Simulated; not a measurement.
Run report: Cu$_{3}$Sn, single-point calculation

Cu$_{3}$Sn (8 atoms in the cell), computed with DFT, PBE, plane waves, PAW, no spin polarisation.

The structure derives from an entry of the Crystallography Open Database.

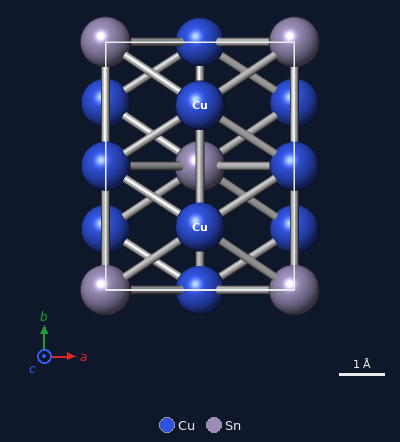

Figure 1. The structure as given in the input (ball-and-stick view of the cell of the calculation, along the c axis).

**The input**
```yaml
crystal:
  lattice:
    - [4.2788211144, 0.0, 0.0]
    - [0.0, 5.6198088727, 0.0]
    - [0.0, 0.0, 4.8662856619]
  atoms:
    - { symbol: Cu, position: [0.5, 0.0, 0.2937368018] }
    - { symbol: Cu, position: [0.0, 0.5, 0.7062631982] }
    - { symbol: Cu, position: [0.0, 0.2450397232, 0.154154742] }
    - { symbol: Cu, position: [0.0, 0.7549602768, 0.154154742] }
    - { symbol: Cu, position: [0.5, 0.7450397232, 0.845845258] }
    - { symbol: Cu, position: [0.5, 0.2549602768, 0.845845258] }
    - { symbol: Sn, position: [0.0, 0.0, 0.6547443961] }
    - { symbol: Sn, position: [0.5, 0.5, 0.3452556039] }
basis:
  ecutwfc: 420
kpoints:
  mp_grid: { grid: [4, 4, 4] }
  band_path:
    path:
      - [[0.0, 0.0, 0.0], [0.5, 0.0, 0.0], [0.5, 0.5, 0.0], [0.0, 0.5, 0.0], [0.0, 0.0, 0.0], [0.0, 0.0, 0.5], [0.5, 0.0, 0.5], [0.5, 0.5, 0.5], [0.0, 0.5, 0.5], [0.0, 0.0, 0.5]]
      - [[0.5, 0.0, 0.0], [0.5, 0.0, 0.5]]
      - [[0.0, 0.5, 0.0], [0.0, 0.5, 0.5]]
      - [[0.5, 0.5, 0.0], [0.5, 0.5, 0.5]]
    npoints: 14
hamiltonian:
  xc: pbe
scf:
  occupations: { method: fermi_dirac, width: 0.15 }
  n_extra_bands: 20
output:
  forces: true
  stress: true
  eigenvalues: true
  populations: true
  dos: { projected: true, de: 0.02, nscf_kmesh: { grid: [6, 6, 6] } }
  bader: true
  write_density: true
  write_potential: true
  elf: true
  volumetric_format: npy
```

Command:
```bash
dft run input.yaml --threads 1 --pin off --max-ram 2560MiB --backend cpu --events-out ev --progress --plain --runs-dir out
```

**Output**
```
scf.n_extra_bands = 20 over 71 filled bands (N_el = 142.0): the run solves 91 bands
Engine: dft, aarch64-unknown-linux-gnu
Pseudopotentials: kind: paw
Pseudopotential: Cu, paw, valence charge 19, recommended cutoff 420 eV (normal), Cu.paw
Pseudopotential: Sn, paw, valence charge 14, recommended cutoff 420 eV (normal), Sn.paw
Functional definition: PBE
  parameter kappa = 0.804
  parameter beta = 0.06672455060314922
  exchange = pbe_x(kappa = kappa, mu = beta*pi^2/3)
  correlation = pbe_c(beta = beta)
Crystal: 8 atoms, lattice volume = 117.015 Å³
Basis set: ecut = 420 eV, 2277 PW (Γ), exchange–correlation on 60×80×72 points (8 copies of the dense FFT grid, shifted against one another)
Bands: 91, of which v1, the nominal top of the filled ones, is band 71 counted from 1 (70 counted from 0)
Symmetry: 8 space group operations
Space group: Pmmn (ITA 59), of the structure as read, at distance tolerance 4.9e-5 Å
k-points: 27 of 64
Non-local potential: Cu, projectors of the file, l = 0: 3, l = 1: 2, l = 2: 3, l = 3: 1
Non-local potential: Sn, projectors of the file, l = 0: 2, l = 1: 2, l = 2: 2, l = 3: 2
PAW form: soft (Blöchl's): semilocal exchange-correlation on the pseudo side does not see the compensation charge
PAW one-centre angular grid: Cu, 590 points (default); XC on 64 Gauss nodes
PAW one-centre angular grid: Sn, 590 points (default); XC on 64 Gauss nodes
Initial density: superposition of atomic densities (neutral atoms: chi_scale 0, normalization atom), corrected by the library's trained network
Initial wavefunctions: pseudopotential atomic-orbital guess
Functional: x = pbe(κ = 0.804, μ = 0.2195149727645171), c = pbe(β = 0.06672455060314922)
SCF iter   1: F=—  HF=-51799.492284 eV  |F-HF|=—  |Δ(HF+E_count)|=         —  Δρ=1.96e-3  dr2=2.83e-3  ethr=1.77e-3  ⟨swp⟩=5.0  Hψ=8801  notcnv=0  defer=145
preconditioner: auto → Kerker (q_TF=auto, 2.818 Å⁻¹)  [metal: Δε(μ)=0.020 eV  Ē_g=14.432 eV  σ=0.150 eV  W_gap=0.03  n_scr=42 (ndim 8)  ℏωp=33.3 eV  f_vac=0.000  D(μ)=1.69/eV (n_scr^D=6)]
SCF iter   2: F=—  HF=-51799.492926 eV  |F-HF|=—  |Δ(HF+E_count)|=   6.42e-4  Δρ=1.21e-3  dr2=1.21e-3  ethr=2.00e-6  ⟨swp⟩=2.3  Hψ=4410  notcnv=0  defer=142
SCF iter   3: F=—  HF=-51799.493113 eV  |F-HF|=—  |Δ(HF+E_count)|=   1.87e-4  Δρ=6.30e-4  dr2=3.48e-4  ethr=8.50e-7  ⟨swp⟩=2.0  Hψ=3215  notcnv=0  defer=142
SCF iter   4: F=—  HF=-51799.493024 eV  |F-HF|=—  |Δ(HF+E_count)|=   8.91e-5  Δρ=1.28e-4  dr2=3.03e-5  ethr=2.45e-7  ⟨swp⟩=2.0  Hψ=3120  notcnv=0  defer=142
SCF iter   5: F=—  HF=-51799.493021 eV  |F-HF|=—  |Δ(HF+E_count)|=   3.08e-6  Δρ=4.75e-5  dr2=3.97e-6  ethr=2.13e-8  ⟨swp⟩=2.2  Hψ=3201  notcnv=0  defer=142
SCF iter   6: F=—  HF=-51799.493020 eV  |F-HF|=—  |Δ(HF+E_count)|=   8.53e-7  Δρ=2.28e-5  dr2=6.46e-7  ethr=2.80e-9  ⟨swp⟩=2.3  Hψ=3219  notcnv=0  defer=142
SCF iter   7: F=-51799.493020 eV  HF=-51799.493020 eV  |F-HF|=1.24e-8  |Δ(HF+E_count)|=   5.80e-8  Δρ=4.40e-6  dr2=2.71e-8  ethr=7.04e-11  ⟨swp⟩=12.0  Hψ=18997  notcnv=0
SCF 1 converged in 7 iterations: F = -51799.493020 eV  dr2 = 2.71e-8
  greatest PAW one-centre occupation: 1.000 electrons in one spin orbital (limit 2), on the Cu atom at site 1 (counted from 0), in its partial waves of l = 0
NSCF: frozen V_eff on 172 k-points
NSCF: frozen V_eff on 64 k-points
SCF converged after 7 iterations
Free energy (F): -51799.493020 eV
Harris-Foulkes:  -51799.493020 eV  (|F-HF|=1.24e-8)
Internal energy: -51799.358354 eV  (E = F + TS)
E sigma→0 (E₀):  -51799.425687 eV
Entropy (-TS):   -0.134666 eV (-16.833 meV/atom)
Fermi energy:    15.573288 eV
--- Per-component energies (eV) ---
  E_band       = -2354.166777
  E_kinetic    = 2175.388505
  E_local      = -28061.519338  (includes V_loc(G=0)·N_el)
  E_nonlocal   = 2292.520973
  E_hartree    = 12791.302607
  E_xc         = -1299.465752
  E_vxc        = -882.308502  (∫ρ·V_xc dr)
  E_paw        = -18271.941788  (= ΣΔE_a)
  E_vpaw       = -3460.864777  (= ΣTr[D̂ρ^β])
  E_aug_tail   = 0.001514  (compensation charges beyond the density's cutoff)
  E_ewald      = -21425.645074
  E_smearing   = -0.134666  (= −TS)
  E_closure    = 0.000000  (closes the sum)
  Σ components = -51799.493020   (vs F -51799.493020, Δ=0.00e0)
--- Forces (eV/Å), atoms counted from 1 ---
  atom   1  Cu     0.00000000     0.00000000    -0.00003808
  atom   2  Cu     0.00000000     0.00000000     0.00003808
  atom   3  Cu     0.00000000    -0.00002570    -0.00002344
  atom   4  Cu     0.00000000     0.00002570    -0.00002344
  atom   5  Cu     0.00000000    -0.00002570     0.00002344
  atom   6  Cu     0.00000000     0.00002570     0.00002344
  atom   7  Sn     0.00000000     0.00000000    -0.00005816
  atom   8  Sn     0.00000000     0.00000000     0.00005816
  max |Σ_I F_I| component: 1.08e-18 eV/Å
--- Stress (GPa, compression-positive) ---
        0.003179       0.000000       0.000000
        0.000000      -0.003829       0.000000
        0.000000       0.000000      -0.002267
  P = ⅓ Tr σ = -0.0010 GPa (-0.010 kbar)
--- Band table (eV; the first three rows and the last of 27) ---
  k-point 0: bands = ["-97.2550", "-97.2537", "-97.2516", "-97.2504", "-97.1939", "-97.1937", "-54.6701", "-54.6643", "-54.6529", "-54.6488", "-54.6433", "-54.6425", "-54.6395", "-54.6367", "-54.6077", "-54.6036", "-54.5969", "-54.5863", "-54.5803", "-54.5800", "-54.5785", "-54.5689", "-54.5525", "-54.5500", "-5.9207", "-5.9205", "-5.9086", "-5.9042", "-5.8988", "-5.8979", "-5.8953", "-5.8909", "-5.8894", "-5.8748", "4.5134", "7.8127", "9.5769", "10.6522", "11.0548", "11.2650", "11.3879", "11.4187", "11.4721", "11.4772", "11.7583", "11.9100", "11.9812", "11.9985", "12.0694", "12.3911", "12.3941", "12.4086", "12.4953", "12.5291", "12.7427", "12.7572", "12.8886", "12.9280", "12.9360", "13.0168", "13.1231", "13.1439", "13.1779", "13.1810", "13.1894", "13.3638", "13.5321", "13.6847", "13.8800", "14.4068", "16.5170", "17.0851", "17.3311", "17.9163", "18.5931", "18.8086", "19.6675", "20.0812", "20.2327", "20.7954", "20.8967", "22.8195", "22.8997", "23.6704", "25.2025", "25.4652", "25.9991", "26.2260", "26.7687", "26.8377", "26.8397"]
  k-point 1: bands = ["-97.2550", "-97.2537", "-97.2516", "-97.2504", "-97.1939", "-97.1937", "-54.6700", "-54.6642", "-54.6525", "-54.6489", "-54.6431", "-54.6426", "-54.6398", "-54.6367", "-54.6078", "-54.6037", "-54.5968", "-54.5863", "-54.5803", "-54.5800", "-54.5783", "-54.5688", "-54.5527", "-54.5501", "-5.9205", "-5.9193", "-5.9084", "-5.9017", "-5.8980", "-5.8978", "-5.8950", "-5.8943", "-5.8902", "-5.8749", "4.8869", "7.4789", "9.5656", "9.9327", "10.9901", "11.1918", "11.3578", "11.4512", "11.6281", "11.6951", "11.7877", "11.8971", "11.8978", "12.0187", "12.1371", "12.1573", "12.3813", "12.3844", "12.4875", "12.5493", "12.5717", "12.7267", "12.8079", "12.8350", "12.9161", "12.9944", "12.9970", "13.0861", "13.2137", "13.2586", "13.3199", "13.3346", "13.5484", "13.8838", "14.2955", "15.1501", "15.5599", "16.6137", "17.1751", "17.9951", "18.8377", "19.5669", "19.9223", "20.0080", "20.3964", "21.1947", "21.6029", "23.2333", "23.7736", "23.9582", "24.0974", "24.3863", "25.2901", "25.4154", "26.5108", "28.2161", "28.6980"]
  k-point 2: bands = ["-97.2550", "-97.2537", "-97.2516", "-97.2504", "-97.1939", "-97.1937", "-54.6699", "-54.6642", "-54.6522", "-54.6490", "-54.6430", "-54.6427", "-54.6401", "-54.6367", "-54.6078", "-54.6038", "-54.5967", "-54.5863", "-54.5804", "-54.5799", "-54.5781", "-54.5686", "-54.5529", "-54.5502", "-5.9204", "-5.9179", "-5.9076", "-5.8989", "-5.8982", "-5.8975", "-5.8973", "-5.8948", "-5.8910", "-5.8751", "5.6256", "6.5450", "9.3301", "10.6976", "10.7327", "10.9616", "11.1092", "11.4246", "11.5969", "11.6946", "11.7288", "11.8507", "11.9038", "12.0111", "12.1980", "12.3055", "12.3249", "12.3298", "12.3854", "12.5987", "12.6105", "12.6912", "12.7925", "12.7932", "12.9082", "12.9330", "12.9349", "12.9729", "13.2093", "13.2353", "13.3684", "13.5646", "13.7383", "13.9687", "14.0600", "14.7083", "15.9710", "16.1321", "16.9879", "18.0182", "19.4273", "20.1350", "20.4020", "20.8914", "21.1103", "21.2921", "22.0469", "22.9052", "23.0208", "23.1078", "23.5968", "23.8805", "25.8023", "26.0652", "27.9193", "28.6291", "28.7368"]
  k-point 26: bands = ["-97.2528", "-97.2528", "-97.2525", "-97.2525", "-97.1939", "-97.1939", "-54.6618", "-54.6618", "-54.6598", "-54.6598", "-54.6381", "-54.6381", "-54.6374", "-54.6374", "-54.6070", "-54.6070", "-54.5957", "-54.5957", "-54.5781", "-54.5781", "-54.5723", "-54.5723", "-54.5511", "-54.5511", "-5.9112", "-5.9112", "-5.9053", "-5.9053", "-5.8971", "-5.8971", "-5.8886", "-5.8886", "-5.8855", "-5.8855", "7.4349", "7.4349", "9.7788", "9.7788", "10.0703", "10.0703", "10.6317", "10.6317", "11.7438", "11.7438", "11.8724", "11.8724", "11.9555", "11.9555", "12.1542", "12.1542", "12.2073", "12.2073", "12.5266", "12.5266", "12.5353", "12.5353", "12.7643", "12.7643", "12.7877", "12.7877", "13.1526", "13.1526", "13.2444", "13.2444", "13.2737", "13.2737", "13.3983", "13.3983", "13.4568", "13.4568", "13.6836", "13.6836", "20.3678", "20.3678", "20.7458", "20.7458", "21.5048", "21.5048", "22.2444", "22.2444", "23.6296", "23.6296", "23.9858", "23.9858", "24.3585", "24.3585", "25.8396", "25.8396", "27.1300", "27.1300", "27.8937"]
--- Löwdin populations: 8 sites ---
  site symbol       q [e]
     0     Cu     18.5934
     1     Cu     18.5934
     2     Cu     18.5509
     3     Cu     18.5509
     4     Cu     18.5509
     5     Cu     18.5509
     6     Sn     14.8559
     7     Sn     14.8559
  spilling = 0.006325 (of n_electrons = 142.000000)
--- Bader charges: 8 sites ---
  site symbol  charge [e]  shift [e]
     0     Cu     -0.0847     0.0000
     1     Cu     -0.0847     0.0000
     2     Cu     -0.0833     0.0001
     3     Cu     -0.0833     0.0001
     4     Cu     -0.0833     0.0001
     5     Cu     -0.0833     0.0001
     6     Sn      0.2512     0.0001
     7     Sn      0.2512     0.0001
  estimated error of the sums over rays = 5.0e-4 e
```

**File bader_charges.tsv**
```
# site	symbol	x_ang	y_ang	z_ang	partial_charge_e	electrons	volume_ang3	relative_density_drop	shared_charge_e	partial_wave_shift_e
# quadrature_error_electrons = 5.0e-4
0	Cu	2.1394	0.0000	1.4294	-0.08469	29.08469	13.32	-	-0.08469	0.00003
1	Cu	0.0000	2.8099	3.4369	-0.08469	29.08469	13.32	-	-0.08469	0.00003
2	Cu	0.0000	1.3771	0.7502	-0.08329	29.08329	13.20	-	-0.08329	0.00006
3	Cu	0.0000	4.2427	0.7502	-0.08327	29.08327	13.20	-	-0.08327	0.00006
4	Cu	2.1394	4.1870	4.1161	-0.08327	29.08327	13.20	-	-0.08327	0.00006
5	Cu	2.1394	1.4328	4.1161	-0.08328	29.08328	13.20	-	-0.08328	0.00006
6	Sn	0.0000	0.0000	3.1862	0.25124	49.74876	18.79	-	0.25124	0.00009
7	Sn	2.1394	2.8099	1.6801	0.25125	49.74875	18.79	-	0.25125	0.00009
```

**Results in brief**

| quantity | value |
| --- | --- |
| outcome | converged |
| space group (tolerance 0.01 Å) | Pmmn (59) |
| electrons treated | 142 |
| free energy | −51799.4930 eV |
| Fermi energy | 15.573 eV |
| gap on the k-point mesh | none (metallic) |
| pressure | 0.00 GPa |
| largest force (length of the vector) | under 0.001 eV/Å |
| hardware | 1 thread of Arm Neoverse V1, 24 GiB of memory available, shared host |
| wall time | 3.1 min |
| peak memory | 1 GiB |

**Remarks**

These settings are looser than, or depart from, a standard set-up, so the numbers are not reference values for this system. Results for this metal are sensitive to the k-point mesh.
